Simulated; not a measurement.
# Formation energy of V_Br in LiBr

A Br vacancy (V_Br) in LiBr (Fm3̄m), in a supercell of 54 atoms, by r²SCAN. Zero on the horizontal axis is the valence edge.

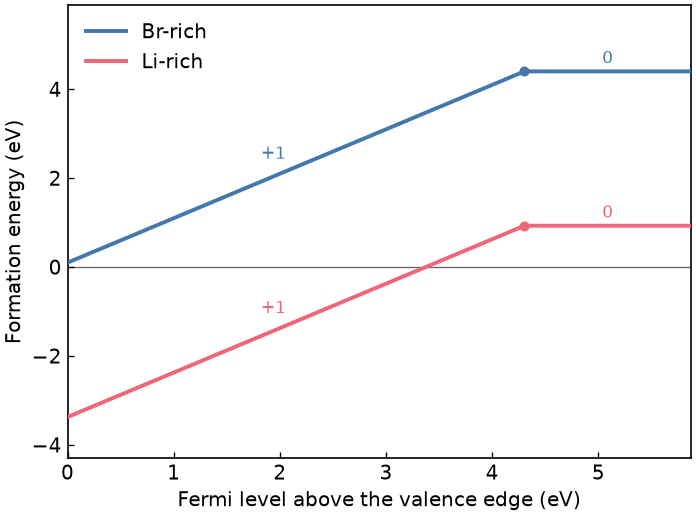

As the Fermi level rises through the gap, the lowest state goes +1 → 0. The transition level is ε(+1/0) = 4.30 eV, counted from the valence edge. Going from Br-rich to Li-rich conditions lowers all formation energies by 3.47 eV and leaves the transition levels where they are. Under Li-rich conditions the energy falls below zero for some positions of the Fermi level, where the crystal would take up the defect by itself. Each limit is set by that element alone; where another compound of these elements is stable, the true range is narrower. Charge states from +1 to 0 were run. Charged states carry corrections for the periodic images and the potential's zero, of up to 0.07 eV. The gap is 5.87 eV in r²SCAN, as a rule still less than the measured one.

Unless a measurement is named, the values are calculated.

Measured cost of this study's runs, whether or not they are used above, all on 4 threads of Intel Xeon Platinum 8488C (Sapphire Rapids), shared host:

| run | level | formula | atoms | charge | k-mesh | cutoff | wall time |
| --- | --- | --- | --- | --- | --- | --- | --- |
| relaxation of atoms | r2SCAN | Li27Br26 | 53 | +1 | 1×1×1 | 500 eV | 46 s |
| relaxation of atoms | r2SCAN, spin-polarised | Li27Br26 | 53 | 0 | 1×1×1 | 500 eV | 83 s |
| SCF and bands | r2SCAN | LiBr | 2 | 0 | 3×3×3 | 500 eV | 0.89 s |
| SCF, from a saved state | r2SCAN | Li27Br26 | 53 | +1 | 2×2×2 | 500 eV | 66 s |
| SCF, from a saved state | r2SCAN, spin-polarised | Li27Br26 | 53 | 0 | 2×2×2 | 500 eV | 2.6 min |
| SCF and fields at the nuclei, from a saved state | r2SCAN, spin-polarised | Li27Br26 | 53 | 0 | 2×2×2 | 500 eV | 2.5 min |
| SCF and bands | r2SCAN | LiBr | 2 | 0 | 6×6×6 | 500 eV | 1.3 s |
| place-levels (post-processing) | r2SCAN | Li27Br26 | 53 | 0 | – | – | 0.2 s |

Each time is that of one step. Some steps read the files of earlier runs, which need not all be listed here.
